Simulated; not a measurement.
TiSi: geometry relaxation (part 1 of 2)

TiSi (Fd-3m, 8 atoms in the cell), computed with DFT PBEsol, scalar-relativistic, plane waves, PAW, no spin polarisation.

The structure derives from an entry of the Crystallography Open Database. It belongs to a series of runs on one base structure; here: 4 of 8 Ti sites taken by Si, cell and atoms relaxed.

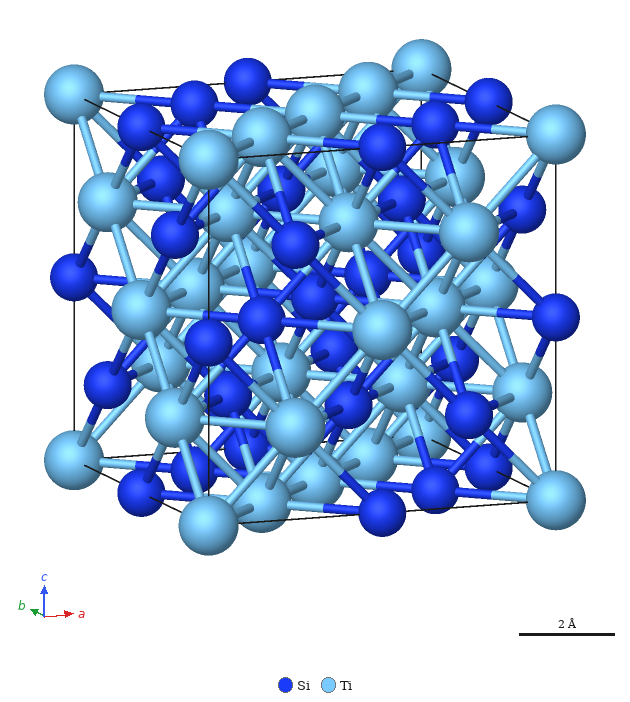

**Figure 1.** The input geometry (ball-and-stick view of the cell 4 times as large as that of the calculation, set on its symmetry axes, seen slightly off an axis). An atom can appear more than once, as a periodic image.

**The input**
```yaml
crystal:
  lattice:
    - [0.0, 3.9472619712, -3.9472619712]
    - [3.9472619712, 3.9472619712, 0.0]
    - [3.9472619712, 0.0, -3.9472619712]
  atoms:
    - { symbol: Si, position: [0.5, 0.0, 0.5] }
    - { symbol: Si, position: [0.5, 0.5, 0.5] }
    - { symbol: Si, position: [0.0, 0.0, 0.5] }
    - { symbol: Ti, position: [0.0, 0.5, 0.5] }
    - { symbol: Si, position: [0.5, 0.0, 0.0] }
    - { symbol: Ti, position: [0.5, 0.5, 0.0] }
    - { symbol: Ti, position: [0.0, 0.0, 0.0] }
    - { symbol: Ti, position: [0.0, 0.5, 0.0] }
basis:
  ecutwfc: 420
kpoints:
  mp_grid: { grid: [8, 8, 8] }
hamiltonian:
  xc: pbesol
scf:
  occupations: { method: gaussian, width: 0.1 }
output:
  forces: true
  stress: true
  eigenvalues: true
relax:
  adjacent_minimum: "off"
  f_tol: 0.015
  max_steps: 60
  cell: { stress_tol: 0.15 }
```

Run on 1 thread of AMD EPYC (Zen 5), 32 GiB of memory available, shared host.

Run as:
```bash
dft run input.yaml --threads 1 --pin off --max-ram 2560MiB --backend cpu --events-out ev --progress --plain --runs-dir out
```

**The program's output**
```
Engine: dft, x86_64-unknown-linux-gnu
Pseudopotentials: kind: paw
Pseudopotential: Si, paw, valence charge 4, recommended cutoff 420 eV (normal), Si.paw
Pseudopotential: Ti, paw, valence charge 12, recommended cutoff 420 eV (normal), Ti.paw
Functional definition: PBEsol
  exchange = pbesol_x
  correlation = pbesol_c
Crystal: 8 atoms, lattice volume = 123.004 Å³
Basis set: ecut = 420 eV, 2421 PW (Γ), exchange–correlation on 80×80×80 points (8 copies of the dense FFT grid, shifted against one another)
Bands: 40, of which v1, the nominal top of the filled ones, is band 32 counted from 1 (31 counted from 0)
Symmetry: 48 space group operations
Space group: Fd-3m (ITA 227), of the structure as read, at distance tolerance 5.0e-5 Å
k-points: 29 of 512
Non-local potential: Si, projectors of the file, l = 0: 2, l = 1: 2, l = 2: 2
Non-local potential: Ti, projectors of the file, l = 0: 3, l = 1: 2, l = 2: 3, l = 3: 1
PAW form: soft (Blöchl's): semilocal exchange-correlation on the pseudo side does not see the compensation charge
PAW frozen core: Si, regenerated for the run's functional, and the local potential with it (the file was generated under x = pbe(κ = 0.804, μ = 0.2195149727645171), c = pbe(β = 0.06672455060314922))
PAW frozen core: Ti, regenerated for the run's functional, and the local potential with it (the file was generated under x = pbe(κ = 0.804, μ = 0.2195149727645171), c = pbe(β = 0.06672455060314922))
PAW one-centre angular grid: Si, 110 points (default); XC on 64 Gauss nodes
PAW one-centre angular grid: Ti, 590 points (default); XC on 64 Gauss nodes
Initial density: superposition of atomic densities (neutral atoms: chi_scale 0, normalization atom), corrected by the library's trained network
Initial wavefunctions: pseudopotential atomic-orbital guess
Functional: x = pbesol(κ = 0.804, μ = 0.12345679012345678), c = pbesol(β = 0.046)
SCF iter   1: F=—  HF=-12384.019964 eV  |F-HF|=—  |Δ(HF+E_count)|=         —  Δρ=5.40e-3  dr2=4.01e-2  ethr=1.77e-3  ⟨swp⟩=7.6  Hψ=5162  notcnv=0
preconditioner: auto → Kerker (q_TF=auto, 2.447 Å⁻¹)  [metal: Δε(μ)=0.035 eV  Ē_g=4.936 eV  σ=0.100 eV  W_gap=0.19  n_scr=26 (ndim 8)  ℏωp=18.9 eV  f_vac=0.000  D(μ)=4.29/eV (n_scr^D=26)]
SCF iter   2: F=—  HF=-12384.014294 eV  |F-HF|=—  |Δ(HF+E_count)|=   5.67e-3  Δρ=3.18e-3  dr2=1.49e-2  ethr=6.26e-5  ⟨swp⟩=1.3  Hψ=1415  notcnv=0  defer=1
SCF iter   3: F=—  HF=-12384.009721 eV  |F-HF|=—  |Δ(HF+E_count)|=   4.57e-3  Δρ=5.53e-4  dr2=4.76e-4  ethr=2.32e-5  ⟨swp⟩=2.0  Hψ=1543  notcnv=0  defer=1
SCF iter   4: F=—  HF=-12384.009630 eV  |F-HF|=—  |Δ(HF+E_count)|=   9.07e-5  Δρ=1.43e-4  dr2=1.87e-5  ethr=7.44e-7  ⟨swp⟩=2.8  Hψ=1987  notcnv=0  defer=1
SCF iter   5: F=—  HF=-12384.009629 eV  |F-HF|=—  |Δ(HF+E_count)|=   1.24e-6  Δρ=5.49e-5  dr2=2.33e-6  ethr=2.93e-8  ⟨swp⟩=2.3  Hψ=1895  notcnv=0  defer=5
SCF iter   6: F=-12384.009629 eV  HF=-12384.009629 eV  |F-HF|=2.72e-8  |Δ(HF+E_count)|=   1.69e-7  Δρ=6.86e-6  dr2=5.34e-8  ethr=1.56e-10  ⟨swp⟩=9.2  Hψ=5201  notcnv=0
SCF 1 converged in 6 iterations: F = -12384.009629 eV  dr2 = 5.34e-8
  greatest PAW one-centre occupation: 0.999 electrons in one spin orbital (limit 2), on the Ti atom at site 7 (counted from 0), in its partial waves of l = 0
relax step   1: F+E_penalty+E_count = -12384.00962852 eV  Δ(F+E_penalty+E_count) = +0.000e0 eV  max|allowed force component| = 3.635e-29 eV/Å  Δτ_max = 0.0000 Å  P = -7.234 GPa  Ω = 123.004 Å³  (6 SCF iters, dr2 threshold 1.00e-7 eV, accepted)
Crystal: 8 atoms, lattice volume = 112.575 Å³
Basis set: ecut = 420 eV, 2229 PW (Γ), exchange–correlation on 80×80×80 points (8 copies of the dense FFT grid, shifted against one another)
Initial density: handed on by an earlier stage of this run
Initial wavefunctions: those handed on with the density
iter 1 solved again at ethr=3.98e-4 eV; its pass at ethr=3.10e-3 eV (dr2=2.55e-1 eV) is discarded
SCF iter   1: F=—  HF=-12384.201370 eV  |F-HF|=—  |Δ(HF+E_count)|=         —  Δρ=8.22e-3  dr2=2.50e-1  ethr=3.98e-4  ⟨swp⟩=1.0  Hψ=5702  notcnv=0
preconditioner: auto → Kerker (q_TF=auto, 2.483 Å⁻¹)  [metal: Δε(μ)=0.046 eV  Ē_g=5.197 eV  σ=0.100 eV  W_gap=0.25  n_scr=26 (ndim 8)  ℏωp=19.8 eV  f_vac=0.000  D(μ)=3.22/eV (n_scr^D=14)]
SCF iter   2: F=—  HF=-12384.172138 eV  |F-HF|=—  |Δ(HF+E_count)|=   2.92e-2  Δρ=3.85e-3  dr2=6.19e-2  ethr=3.91e-4  ⟨swp⟩=2.0  Hψ=1362  notcnv=0
SCF iter   3: F=—  HF=-12384.160241 eV  |F-HF|=—  |Δ(HF+E_count)|=   1.19e-2  Δρ=5.95e-4  dr2=8.53e-4  ethr=9.67e-5  ⟨swp⟩=2.0  Hψ=1510  notcnv=0
SCF iter   4: F=—  HF=-12384.160056 eV  |F-HF|=—  |Δ(HF+E_count)|=   1.84e-4  Δρ=1.66e-4  dr2=2.98e-5  ethr=1.33e-6  ⟨swp⟩=2.0  Hψ=1635  notcnv=0
SCF iter   5: F=—  HF=-12384.160055 eV  |F-HF|=—  |Δ(HF+E_count)|=   1.28e-6  Δρ=2.48e-5  dr2=8.59e-7  ethr=4.65e-8  ⟨swp⟩=2.0  Hψ=1548  notcnv=0
SCF iter   6: F=-12384.160055 eV  HF=-12384.160055 eV  |F-HF|=1.14e-8  |Δ(HF+E_count)|=   5.98e-8  Δρ=4.20e-6  dr2=2.28e-8  ethr=1.25e-9  ⟨swp⟩=7.2  Hψ=4678  notcnv=0
SCF 2 converged in 6 iterations: F = -12384.160055 eV  dr2 = 2.28e-8
  greatest PAW one-centre occupation: 0.999 electrons in one spin orbital (limit 2), on the Ti atom at site 6 (counted from 0), in its partial waves of l = 0
relax step   2: F+E_penalty+E_count = -12384.16005502 eV  Δ(F+E_penalty+E_count) = -1.504e-1 eV  max|allowed force component| = 1.370e-28 eV/Å  Δτ_max = 0.0000 Å  P = +3.463 GPa  Ω = 112.575 Å³  energy of the carried Pulay correction = +1.704e-3 eV  (6 SCF iters, dr2 threshold 8.00e-7 eV, accepted)
Crystal: 8 atoms, lattice volume = 115.752 Å³
iter 1 solved again at ethr=4.40e-5 eV; its pass at ethr=3.10e-3 eV (dr2=2.81e-2 eV) is discarded
SCF iter   1: F=—  HF=-12384.194368 eV  |F-HF|=—  |Δ(HF+E_count)|=         —  Δρ=2.72e-3  dr2=2.78e-2  ethr=4.40e-5  ⟨swp⟩=1.0  Hψ=5590  notcnv=0
preconditioner: auto → Kerker (q_TF=auto, 2.472 Å⁻¹)  [metal: Δε(μ)=0.044 eV  Ē_g=5.173 eV  σ=0.100 eV  W_gap=0.24  n_scr=26 (ndim 8)  ℏωp=19.5 eV  f_vac=0.000  D(μ)=3.66/eV (n_scr^D=26)]
SCF iter   2: F=—  HF=-12384.191192 eV  |F-HF|=—  |Δ(HF+E_count)|=   3.18e-3  Δρ=1.26e-3  dr2=6.86e-3  ethr=4.35e-5  ⟨swp⟩=1.0  Hψ=1161  notcnv=0
SCF iter   3: F=—  HF=-12384.189851 eV  |F-HF|=—  |Δ(HF+E_count)|=   1.34e-3  Δρ=1.97e-4  dr2=1.14e-4  ethr=1.07e-5  ⟨swp⟩=2.0  Hψ=1497  notcnv=0
SCF iter   4: F=—  HF=-12384.189821 eV  |F-HF|=—  |Δ(HF+E_count)|=   2.95e-5  Δρ=6.33e-5  dr2=4.48e-6  ethr=1.78e-7  ⟨swp⟩=2.0  Hψ=1622  notcnv=0
iter 5 did not close the SCF: its close was put off for the readings that it lacked (scf_convergence_deferred on its scf_iter line)
SCF iter   5: F=-12384.189820 eV  HF=-12384.189820 eV  |F-HF|=6.18e-8  |Δ(HF+E_count)|=   7.74e-7  Δρ=9.15e-6  dr2=1.13e-7  ethr=7.00e-9  ⟨swp⟩=2.1  Hψ=1571  notcnv=0
SCF iter   6: F=-12384.189820 eV  HF=-12384.189820 eV  |F-HF|=8.84e-10  |Δ(HF+E_count)|=   1.15e-8  Δρ=1.76e-6  dr2=2.76e-9  ethr=1.77e-10  ⟨swp⟩=3.1  Hψ=3917  notcnv=0
SCF 3 converged in 6 iterations: F = -12384.189820 eV  dr2 = 2.76e-9
relax step   3: F+E_penalty+E_count = -12384.18982039 eV  Δ(F+E_penalty+E_count) = -2.977e-2 eV  max|allowed force component| = 2.268e-28 eV/Å  Δτ_max = 0.0000 Å  P = -0.319 GPa  Ω = 115.752 Å³  energy of the carried Pulay correction = +1.169e-3 eV  (6 SCF iters, dr2 threshold 8.00e-7 eV, accepted)
Crystal: 8 atoms, lattice volume = 115.469 Å³
iter 1 solved again at ethr=3.72e-7 eV; its pass at ethr=3.10e-3 eV (dr2=2.38e-4 eV) is discarded
SCF iter   1: F=—  HF=-12384.190188 eV  |F-HF|=—  |Δ(HF+E_count)|=         —  Δρ=2.36e-4  dr2=2.11e-4  ethr=3.72e-7  ⟨swp⟩=3.0  Hψ=5629  notcnv=0
preconditioner: auto → Kerker (q_TF=auto, 2.473 Å⁻¹)  [metal: Δε(μ)=0.054 eV  Ē_g=5.160 eV  σ=0.100 eV  W_gap=0.29  n_scr=26 (ndim 8)  ℏωp=19.5 eV  f_vac=0.000  D(μ)=3.62/eV (n_scr^D=26)]
SCF iter   2: F=—  HF=-12384.190163 eV  |F-HF|=—  |Δ(HF+E_count)|=   2.51e-5  Δρ=1.06e-4  dr2=4.88e-5  ethr=3.29e-7  ⟨swp⟩=1.0  Hψ=1161  notcnv=0
SCF iter   3: F=—  HF=-12384.190153 eV  |F-HF|=—  |Δ(HF+E_count)|=   1.02e-5  Δρ=2.14e-5  dr2=1.65e-6  ethr=7.62e-8  ⟨swp⟩=2.0  Hψ=1421  notcnv=0
iter 4 did not close the SCF: its close was put off for the readings that it lacked (scf_convergence_deferred on its scf_iter line)
SCF iter   4: F=-12384.190153 eV  HF=-12384.190153 eV  |F-HF|=2.90e-8  |Δ(HF+E_count)|=   3.82e-7  Δρ=6.94e-6  dr2=5.08e-8  ethr=2.57e-9  ⟨swp⟩=2.0  Hψ=1572  notcnv=0
iter 5 did not close the SCF: its close was put off for the readings that it lacked (scf_convergence_deferred on its scf_iter line)
SCF iter   5: F=-12384.190153 eV  HF=-12384.190153 eV  |F-HF|=2.75e-10  |Δ(HF+E_count)|=   6.81e-9  Δρ=7.67e-7  dr2=6.78e-10  ethr=7.93e-11  ⟨swp⟩=2.7  Hψ=1949  notcnv=0
SCF iter   6: F=-12384.190153 eV  HF=-12384.190153 eV  |F-HF|=5.09e-11  |Δ(HF+E_count)|=  5.46e-11  Δρ=2.02e-7  dr2=7.14e-11  ethr=1.06e-12  ⟨swp⟩=1.0  Hψ=2926  notcnv=0
SCF 4 converged in 6 iterations: F = -12384.190153 eV  dr2 = 7.14e-11
  greatest PAW one-centre occupation: 0.999 electrons in one spin orbital (limit 2), on the Ti atom at site 5 (counted from 0), in its partial waves of l = 0
relax step   4: F+E_penalty+E_count = -12384.19015255 eV  Δ(F+E_penalty+E_count) = -3.322e-4 eV  max|allowed force component| = 1.449e-28 eV/Å  Δτ_max = 0.0000 Å  P = -0.004 GPa  Ω = 115.469 Å³  energy of the carried Pulay correction = +1.216e-3 eV  (6 SCF iters, dr2 threshold 2.55e-7 eV, accepted)
Initial wavefunctions: pseudopotential atomic-orbital guess (no wavefunctions were taken with the density)
iter 1 solved again at ethr=2.81e-6 eV; its pass at ethr=3.10e-3 eV (dr2=1.80e-3 eV) is discarded
SCF iter   1: F=—  HF=-12384.189202 eV  |F-HF|=—  |Δ(HF+E_count)|=         —  Δρ=4.22e-5  dr2=2.42e-7  ethr=2.81e-6  ⟨swp⟩=2.7  Hψ=7185  notcnv=0
eigensolver tolerance schedule: the retry pair's looser diagonalisation over-reported the residual by 7412.95 of it (diagonalisation noise at an unbounded share of the residual, at the tolerance the schedule requests for it); recorded, not acted on — ethr = c·dr2/N_el stays at c = 1.0e-1
preconditioner: auto → Kerker (q_TF=auto, 2.473 Å⁻¹)  [metal: Δε(μ)=0.051 eV  Ē_g=5.162 eV  σ=0.100 eV  W_gap=0.27  n_scr=26 (ndim 8)  ℏωp=19.5 eV  f_vac=0.000  D(μ)=3.62/eV (n_scr^D=26)]
SCF iter   2: F=—  HF=-12384.189203 eV  |F-HF|=—  |Δ(HF+E_count)|=   1.23e-6  Δρ=2.31e-5  dr2=7.65e-8  ethr=3.79e-10  ⟨swp⟩=2.9  Hψ=2253  notcnv=0
SCF iter   3: F=—  HF=-12384.189203 eV  |F-HF|=—  |Δ(HF+E_count)|=   1.07e-7  Δρ=2.51e-6  dr2=5.26e-9  ethr=1.20e-10  ⟨swp⟩=2.1  Hψ=2002  notcnv=0
iter 4 did not close the SCF: its close was put off for the readings that it lacked (scf_convergence_deferred on its scf_iter line)
SCF iter   4: F=-12384.189203 eV  HF=-12384.189203 eV  |F-HF|=2.11e-10  |Δ(HF+E_count)|=   1.68e-9  Δρ=7.05e-7  dr2=2.78e-10  ethr=8.21e-12  ⟨swp⟩=2.9  Hψ=2157  notcnv=0
iter 5 did not close the SCF: its close was put off for the readings that it lacked (scf_convergence_deferred on its scf_iter line)
SCF iter   5: F=-12384.189203 eV  HF=-12384.189203 eV  |F-HF|=3.64e-12  |Δ(HF+E_count)|=  5.09e-11  Δρ=1.13e-7  dr2=8.74e-12  ethr=1.00e-12  ⟨swp⟩=2.8  Hψ=1934  notcnv=0
SCF iter   6: F=-12384.189203 eV  HF=-12384.189203 eV  |F-HF|=0.00e0  |Δ(HF+E_count)|=  3.64e-12  Δρ=2.00e-8  dr2=3.26e-13  ethr=1.00e-12  ⟨swp⟩=2.3  Hψ=2683  notcnv=0
SCF 5 converged in 6 iterations: F = -12384.189203 eV  dr2 = 3.26e-13
relax step   5: F+E_penalty+E_count = -12384.18920313 eV  Δ(F+E_penalty+E_count) = +9.494e-4 eV  max|allowed force component| = 1.807e-28 eV/Å  Δτ_max = 0.0000 Å  P = -0.011 GPa  Ω = 115.469 Å³  stress off target by 1.14e-2 GPa  SCF on the basis re-selected at this cell (its energy is not comparable with the rows above)  (6 SCF iters)
```

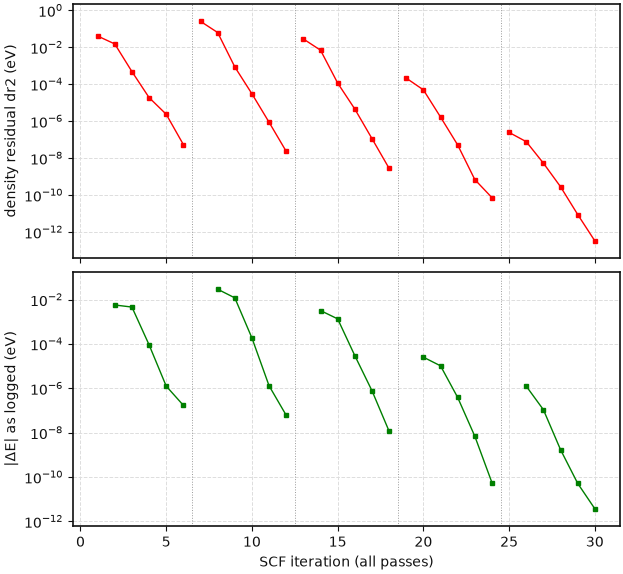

**Figure 2.** Convergence of the self-consistent field: density residual dr2 and size of the energy change against the SCF iteration. The dotted lines part the SCF passes of the relaxation: geometry steps, rejected trials and re-solves on a re-selected basis. The 5 passes take 6 iterations each, 30 in all.

Cost: the PBEsol cell relaxation behind this (8 atoms in its input) took 14 s of wall time on one thread of AMD EPYC 9R45 (Zen 5). The machine was shared, and the program was a development build.
